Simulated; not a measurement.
## Electronic structure of SmMn₂Ge₂ in real space

The calculation's input:

```
crystal:
  lattice:
    - [-2.0669526445, 2.0669526445, 5.5406980549]
    - [2.0669526445, -2.0669526445, 5.5406980549]
    - [2.0669526445, 2.0669526445, -5.5406980549]
  atoms:
    - { symbol: Sm, position: [0.0, 0.0, 0.0], spin: 5.0 }
    - { symbol: Ge, position: [0.38647877, 0.38647877, 0.0] }
    - { symbol: Ge, position: [0.61352123, 0.61352123, 0.0] }
    - { symbol: Mn, position: [0.25, 0.75, 0.5], spin: 4.0 }
    - { symbol: Mn, position: [0.75, 0.25, 0.5], spin: 4.0 }
hamiltonian:
  xc: pbe
  pseudopotentials: { kind: paw }
magnetization:
  spin_polarized: true
kpoints:
  mp_grid: { grid: [9, 9, 9] }
  band_path:
    path:
      - [[0.0, 0.0, 0.0], [-0.5, 0.5, 0.0], [-0.5, 0.5, -0.0695828304], [-0.2847914152, 0.2847914152, -0.2847914152], [0.0, 0.0, 0.0], [0.5, 0.5, -0.5], [0.2847914152, 0.7152085848, -0.7152085848], [0.0, 0.5, -0.5], [-0.25, 0.75, -0.25], [0.0695828304, 0.9304171696, -0.5], [0.5, 0.5, -0.5]]
      - [[-0.5, 0.5, 0.0], [-0.25, 0.75, -0.25]]
    npoints: 14
scf:
  occupations: { method: fermi_dirac, width: 0.05 }
  n_extra_bands: 12
output:
  forces: true
  stress: true
  eigenvalues: true
  fatbands: false
  write_density: true
  write_potential: true
  elf: true
  volumetric_format: npy
```

Run with:

```sh
dft run input.yaml --threads 2 --pin off --max-ram 5632MiB --backend cpu --events-out ev --progress --plain --runs-dir out
```

Below, planes, directions and counts refer to the conventional cell (a = 4.13 Å, b = 4.13 Å, c = 11.08 Å, α = 90.00°, β = 90.00°, γ = 90.00°).

Space group I4/mmm; a structure from a database of computed crystals, not necessarily the ambient phase; computed pressure about −6 GPa in this cell; the SCF solution may not be the lowest one; no Hubbard U on the f states and no spin–orbit coupling; the program warned that another magnetic order may lie lower and a starting moment wasn't kept; spin-polarised.

Theory: Kohn-Sham DFT of a periodic cell, PBE, built-in PAW.

The density is the valence pseudo-density of a PAW calculation; it isn't the true density close to the nuclei.

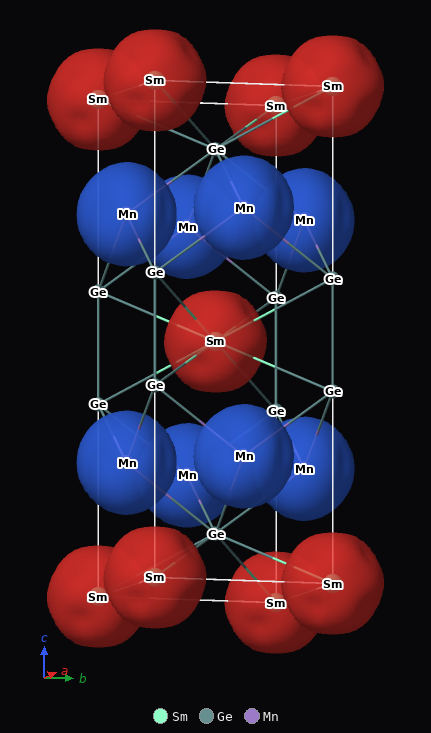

Figure 1. Isosurfaces of the spin density at +0.06 (red) and −0.06 e/Å³ (blue), seen at an oblique angle. Sticks mark near contacts.

Q: Where is the spin, and how is it ordered?

A: The spin density sits on Sm: +5.6 μB (×2); Mn: −2.6 μB (×4) in one cell of 10 atoms, with smaller moments on other sites: Ge (up to +0.08 μB): ferrimagnetic (opposed moments on unlike sites) in this solution. The cell of the calculation (5 atoms) carries 0.8 μB of net spin moment.

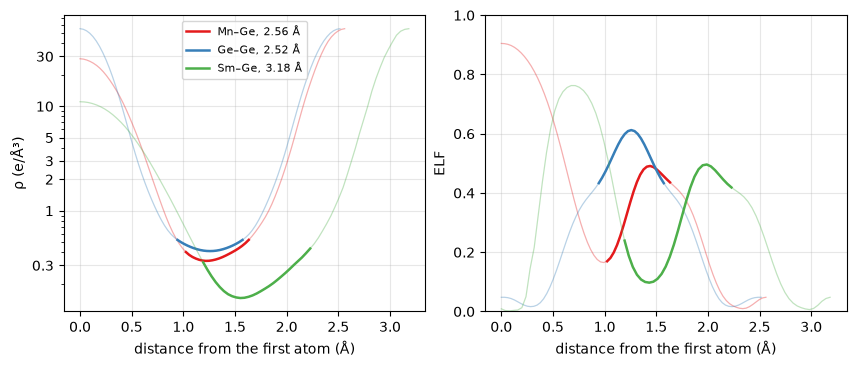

Figure 2. Valence pseudo-density and ELF along straight lines between neighbouring atoms. Thin, pale parts lie inside the atomic spheres.

Q: What can be read from the curves?

A: Mn–Ge (2.56 Å): the density is about 0.34 e/Å³ at the midpoint; the ELF is about 0.40 at the midpoint.
Ge–Ge (2.52 Å): ρ is about 0.41 e/Å³ halfway; the ELF peaks at about 0.60 between the atoms.
Sm–Ge (3.18 Å): ρ is about 0.15 e/Å³ halfway; the ELF is about 0.15 at the midpoint; no localised pair shows between them.

The PBE band structure behind this (5 atoms in its input) needed 5.7 min of wall time on 2 threads of Intel Xeon 6975P-C (Granite Rapids), with a peak memory of 2.1 GiB. The host was shared, and the program was a development build.
